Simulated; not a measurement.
# Neighbours in Ta₃Au, shell by shell

Ta₃Au, cubic, space group Pm3̄n (No. 223); a = 5.187 Å. The picture shows the structure after relaxing cell and atoms with PBE with D3(BJ) dispersion.

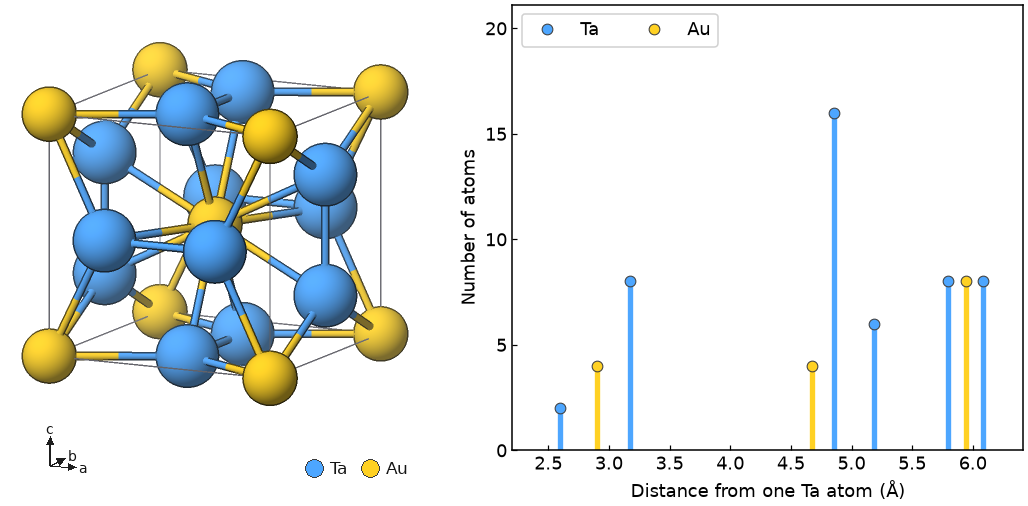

Counting outward from one Ta, the atoms come in shells: 2 Ta at 2.59 Å, 4 Au at 2.90 Å, 8 Ta at 3.18 Å and 4 Au at 4.68 Å. A pair distribution function has its peaks at these distances, each broadened by the atoms' motion. The nearest atoms are Ta themselves.

| distance (Å) | element | atoms |
| --- | --- | --- |
| 2.593 | Ta | 2 |
| 2.899 | Au | 4 |
| 3.176 | Ta | 8 |
| 4.675 | Au | 4 |
| 4.852 | Ta | 16 |
| 5.187 | Ta | 6 |
| 5.799 | Ta | 8 |
| 5.942 | Au | 8 |
| 6.082 | Ta | 8 |

Cost of the run (cell relaxation, PBE+D3(BJ), Ta3Au, 8 atoms, k-mesh 6×6×6, cutoff 420 eV): 18 s of wall time on 4 threads of Arm Neoverse V1, shared host.
